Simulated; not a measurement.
# Ge_Al (0) in a 128-atom cell of AlH3 (Fd-3m), part 2 of 2

Aim: the structure, spin and electronic states of Ge_Al in AlH3 (Fd-3m) with charge 0. The model is a cell of 128 host atoms with 1 Al taken out and 1 Ge put in.

Plane-wave PAW DFT, LDA; relaxation and single points of a defect supercell.

So far: Starting point; Relaxation, LDA.

## (3) Levels and charges at this geometry

Level of this step: plane-wave PAW DFT, LDA; single point of a neutral defect supercell on the structure relaxed with LDA.

This run also reports how far each state near the gap is spread, and the spin density at the nuclei.

The input, q0_M1.point/input.yaml:

```yaml
crystal:
  checkpoint: "../q0_M1.relax.run"
  host: checkpoint
basis:
  ecutwfc: 420
  xc_grid: 2
hamiltonian:
  xc: lda
kpoints:
  mp_grid: { grid: [1, 1, 1] }
magnetization:
  spin_polarized: true
  initial_magnetization: 1
  spin_locking: { lock_magnetization: hard }
scf:
  occupations: { method: fixed }
  max_iter: 60
output:
  forces: true
  eigenvalues: true
  charged_corrections:
    epsilon: 3.71
    static_epsilon: 7.72
    defect_position: [0.5625, 0.3125, 0.3125]
  eigenstates: { localisation: true }
  populations: true
  efg: {}
checkpoint:
  write: "../q0_M1.point.run"
  compress: false
  write_wavefunctions: false
  write_every: 100000
```

Command:

```console
> dft run input.yaml --threads 2 --pin off --max-ram 3768MiB --backend cpu --events-out ev --progress --plain --runs-dir out
```

Numbers of over 12 decimals in the logs are rounded to 6 here.

The program printed:

```text
[...]
crystal.checkpoint: the structure is that of <dir>, a `relax` run, at its step 4: its result, under lda at a charge of 0 e; 128 atoms read, 0 with a starting moment; no density is read with it (checkpoint.read); crystal.structure_sha256 for this input is
[...]
Crystal: 128 atoms, lattice volume = 1433.417 Å³
Basis set: ecut = 420 eV, 27941 PW (Γ), exchange–correlation on 180×180×180 points (8 copies of the dense FFT grid, shifted against one another)
Bands: 230, of which v1, the nominal top of the filled ones, is band 102 counted from 1 (101 counted from 0)
Symmetry: 1 space group operations
[...]
k-points: 1
[...]
Starting moments: Σ|m| = 1 μB on 128 of 128 sites
[...]
SCF iter   1: F=—  HF=-21639.647839 eV  |F-HF|=—  |Δ(HF+E_count)|=         —  Δρ=3.75e-2 (↑3.68e-2 ↓3.75e-2)  dr2=7.22e1  dr2_m=1.61e-2  M=1.000 μB ∫|m|=1.030 μB  β_m=0.30  ethr=3.10e-3  ⟨swp⟩=4.0  Hψ=1662  notcnv=0  defer=236
[...]
SCF iter  10: F=-21611.513841 eV  HF=-21611.513841 eV  |F-HF|=1.25e-8  |Δ(HF+E_count)|=   4.74e-7  Δρ=2.52e-7 (↑2.52e-7 ↓2.33e-7)  dr2=4.68e-9  dr2_m=3.33e-11  M=1.000 μB ∫|m|=1.061 μB  ethr=4.93e-11  ⟨swp⟩=22.0  Hψ=4245  notcnv=0
SCF 1 converged in 10 iterations: F = -21611.513841 eV  dr2 = 4.68e-9
[...]
SCF converged after 10 iterations
Stability checked in part: among states of this total moment the steps that led to this state did not find it unstable. No probe was made; neither looks for a lower state of another moment (fixed_total_moment; see scf.lower_state_search)
Magnetization: 1.0000 μB (102.0000 up, 101.0000 down)
Absolute magnetization: 1.0367 μB (∫|ρ↑−ρ↓|, with the PAW one-centre terms)
[...]
Per-site moments (μB) at R_I (Å): [(0.00331283, 0.701597), (0.00136119, 0.704494), (0.00136027, 0.704443), [... 125 left out ...]
Free energy (F): -21611.513841 eV
[...]
Internal energy: -21611.513841 eV  (E = F + TS)
E sigma→0 (E₀):  -21611.513841 eV
Fermi energy:    1.612513 (↑ 1.612513, ↓ 0.010813) eV
[...]
--- Forces (eV/Å), atoms counted from 1 ---
  atom   1  Al    -0.00680199     0.00525201     0.00199709
  atom   2  Al     0.00927372    -0.00201869    -0.00188969
  [... 8 atoms left out ...]
  atom  11  H      0.00726689    -0.01063046    -0.00593602
  [... 1 atom left out ...]
  atom  13  H      0.00737552    -0.00137675    -0.00258480
  [... 2 atoms left out ...]
  atom  16  H      0.00008193    -0.00789025    -0.00103799
  [... 48 atoms left out ...]
  atom  65  Ge     0.00136384     0.00223777     0.00084779
  atom  66  Al     0.01162045    -0.00473450    -0.00011699
  atom  67  Al     0.00327850     0.00836609    -0.00197491
  atom  68  Al     0.00342763    -0.01007608    -0.00664161
  atom  69  H     -0.00830229     0.00611633     0.00570701
  [... 1 atom left out ...]
  atom  71  H     -0.00546701     0.00234782    -0.00011414
  [... 2 atoms left out ...]
  atom  74  H     -0.00204953     0.00894168     0.00322951
  [... 54 atoms left out ...]
  max |Σ_I F_I| component: 7.97e-7 eV/Å
--- PAW observables at the nuclei: V_zz in 10²¹ V/m², potentials from the cell's mean, atoms counted from 1 ---
  [... 20 lines on atoms farther from the defect left out ...]
  atom  11  H  V_zz =    +1.037721   η = 0.2190   by run symmetry: allowed
            electrostatic potential = -35.485956 V   contact ρ = 2.802796 e/Å³   contact ρ_s (e/Å³): all electrons +0.061210, valence +0.061412
  [... 2 lines on atoms farther from the defect left out ...]
  atom  13  H  V_zz =    +1.040804   η = 0.2182   by run symmetry: allowed
[...]
atom  16  H  V_zz =    +1.040170   η = 0.2172   by run symmetry: allowed
[...]
atom  65  Ge V_zz =    +0.454952   η = 0.0936   by run symmetry: allowed
[...]
atom  66  Al V_zz =    -0.592546   η = 0.5789   by run symmetry: allowed
[...]
atom  67  Al V_zz =    -0.599304   η = 0.5610   by run symmetry: allowed
[...]
atom  68  Al V_zz =    -0.598998   η = 0.5497   by run symmetry: allowed
[...]
atom  69  H  V_zz =    +1.038209   η = 0.2186   by run symmetry: allowed
[...]
atom  71  H  V_zz =    +1.038181   η = 0.2185   by run symmetry: allowed
[...]
atom  74  H  V_zz =    +1.039315   η = 0.2176   by run symmetry: allowed
[...]
--- Band table (eV) ---
[...]
--- Löwdin populations: 128 sites ---
  site symbol       q [e]    m [muB]
     0     Al      2.3474     0.0201
     1     Al      2.3449     0.0109
  [... 8 atoms left out ...]
    10      H      1.1250     0.0189
  [... 1 atom left out ...]
    12      H      1.1249     0.0188
  [... 2 atoms left out ...]
    15      H      1.1250     0.0190
  [... 48 atoms left out ...]
    64     Ge     13.5711     0.2589
    65     Al      2.3737     0.0514
    66     Al      2.3738     0.0516
    67     Al      2.3738     0.0515
    68      H      1.1248     0.0190
  [... 1 atom left out ...]
    70      H      1.1251     0.0190
  [... 2 atoms left out ...]
    73      H      1.1251     0.0188
  [... 54 atoms left out ...]
  spilling = 0.012585 (of n_electrons = 203.000000)
```

It took 63 s on 2 threads of Arm Neoverse V2, shared host; peak memory 2.1 GiB.

The column dr2 measures how far the density is from self-consistency, as an energy; F and HF (Harris–Foulkes) agree once it is small.

From eigenstates.tsv, first k-point; energies on the run's zero. The participation number counts the atoms that a state is spread over, of 128; bands count from 0.

| spin | band | energy (eV) | occupation | participation | largest share on | share |
| --- | --- | --- | --- | --- | --- | --- |
| down | 95 | -1.357 | 1.00 | 51.9 | H57 | 0.06 |
| down | 96 | -1.356 | 1.00 | 52.4 | H54 | 0.05 |
| down | 97 | -1.299 | 1.00 | 27.3 | H13 | 0.11 |
| down | 98 | -1.298 | 1.00 | 27.2 | H11 | 0.10 |
| down | 99 | 0.011 | 1.00 | 74.7 | H13 | 0.02 |
| down | 100 | 0.011 | 1.00 | 74.7 | H11 | 0.02 |
| down | 101 | 1.748 | 0.00 | 26.3 | Ge65 | 0.13 |
| down | 102 | 2.743 | 0.00 | 74.3 | Al34 | 0.04 |
| down | 103 | 2.744 | 0.00 | 74.4 | Al68 | 0.04 |
| down | 104 | 2.847 | 0.00 | 73.7 | Al2 | 0.02 |
| down | 105 | 2.867 | 0.00 | 80.8 | Al97 | 0.04 |
| up | 96 | -1.364 | 1.00 | 51.3 | H54 | 0.05 |
| up | 97 | -1.353 | 1.00 | 54.2 | H74 | 0.04 |
| up | 98 | -1.351 | 1.00 | 53.2 | H59 | 0.04 |
| up | 99 | -0.006 | 1.00 | 74.9 | H13 | 0.02 |
| up | 100 | -0.006 | 1.00 | 74.9 | H11 | 0.02 |
| up | 101 | 1.613 | 1.00 | 25.4 | Ge65 | 0.13 |
| up | 102 | 2.701 | 0.00 | 71.9 | Al34 | 0.04 |
| up | 103 | 2.701 | 0.00 | 71.8 | Al68 | 0.04 |
| up | 104 | 2.840 | 0.00 | 73.9 | Al2 | 0.02 |
| up | 105 | 2.857 | 0.00 | 80.9 | Al97 | 0.04 |
| up | 106 | 2.858 | 0.00 | 80.9 | Al113 | 0.04 |

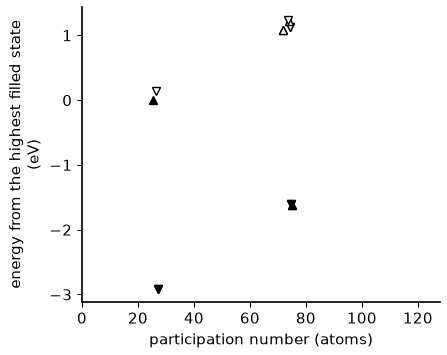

States next to the filling edge at the first k-point: energy against spread. Filled marks are occupied, open marks empty; triangles up and down are the spins.

Under LDA at the zone centre alone, the highest filled state is spin up, spread over 25 of 128 atoms, and the lowest empty one, 0.14 eV above it, is spin down, spread over 26 of 128 atoms.

Löwdin populations of the atoms near the centre, and their excess over far atoms of the same element, which can also hold differences between inequivalent host sites (the log counts sites from 0):

| atom | distance from the centre (Å) | electrons | excess |
| --- | --- | --- | --- |
| Ge65 | 0.00 | 13.571 | - |
| H74 | 1.72 | 1.125 | -0.068 |
| H69 | 1.72 | 1.125 | -0.068 |
| H71 | 1.72 | 1.125 | -0.068 |
| H13 | 1.72 | 1.125 | -0.068 |
| H11 | 1.72 | 1.125 | -0.068 |
| H16 | 1.72 | 1.125 | -0.068 |
| Al68 | 3.22 | 2.374 | 0.031 |

The largest moments in the atoms' spheres: Ge65 0.07, H71 0.02, H16 0.02, H69 0.02, H11 0.02, H74 0.02 μB.

Isotropic hyperfine couplings from the contact spin densities (Fermi contact term with core polarisation, no dipolar part), the largest:

| atom | isotope | distance from the centre (Å) | contact spin density (e/Å³) | A (MHz) |
| --- | --- | --- | --- | --- |
| Ge65 | 73Ge | 0.00 | 30.9 | -716.6 |
| Al17 | 27Al | 6.33 | 0.556 | 96.1 |
| Al1 | 27Al | 6.32 | 0.555 | 95.9 |
| Al33 | 27Al | 6.33 | 0.555 | 95.8 |
| Al49 | 27Al | 8.95 | 0.371 | 64.2 |
| H71 | 1H | 1.72 | 0.0617 | 40.8 |
| H16 | 1H | 1.72 | 0.0616 | 40.8 |
| H69 | 1H | 1.72 | 0.0616 | 40.8 |
| H13 | 1H | 1.72 | 0.0612 | 40.6 |
| H11 | 1H | 1.72 | 0.0612 | 40.5 |

From the caveats of place-levels on the LDA run of this state at the zone centre alone, each cut to its opening words:

- charge 0 (1 μB): its only k-point is the zone centre, where a defect's energies can be off by tenths of an eV or more

## (4) Results

| Item | Value |
| --- | --- |
| charge | 0 |
| total moment | 1.00 μB, locked in the input |
| energy gained in the first finished relaxation of this state as set up | 0.52 eV, from the randomly displaced start |
| largest displacement from the ideal sites | 0.06 Å |
| neighbours of Ge65 | H 1.72, H 1.72, H 1.72, H 1.72, H 1.72, H 1.72 Å |
| move of Ge65 off its site | 0.00 Å |
| highest filled state at the first k-point | spin up, spread over 25 of 128 atoms |
| lowest empty state at the first k-point | 0.14 eV above it, spin down, spread over 26 of 128 atoms |
| largest contact hyperfine coupling | -717 MHz (73Ge, Ge65) |

In words: At charge 0 the cell relaxes by 0.52 eV from its start (a figure that depends in part on that start) in its first finished relaxation; after the last one (LDA) atoms stand up to 0.06 Å from the ideal sites; at the first k-point the highest filled state is spread over 25 of 128 atoms and the lowest empty one lies 0.14 eV above it. place-levels (LDA) holds charge 0 at 1 μB, and puts (+1/0) at 1.52 eV and (0/−1) at 1.78 eV above the valence top, with a gap of 2.85 eV. The energy fell by 0.523 eV from the randomly displaced start; against the sites as typed, Al4 ends farthest off, by 0.06 Å, once the mean shift is taken out. Limits: sampling at the zone centre alone can move energies of charged and open-shell states by tenths of an eV or more in cells of this size; LDA makes the gap too small and tends to spread out bound carriers.

[Logs are printed without paths, hosts, clocks, repeated set-up lines and the standing remarks that a program may print on its own settings, such as how far it seeks lower states.]

[Hosts, paths, dates, database ids (printed as entryN), source tags and the programs' standing remarks are cut or masked in the printed files.]

[A defect's name tells the site on which it was built; relaxed atoms can leave that site.]

[For some hosts the program warned that the k-mesh of the response run may be too coarse for force constants and the static dielectric constant; such warnings are not shown here.]
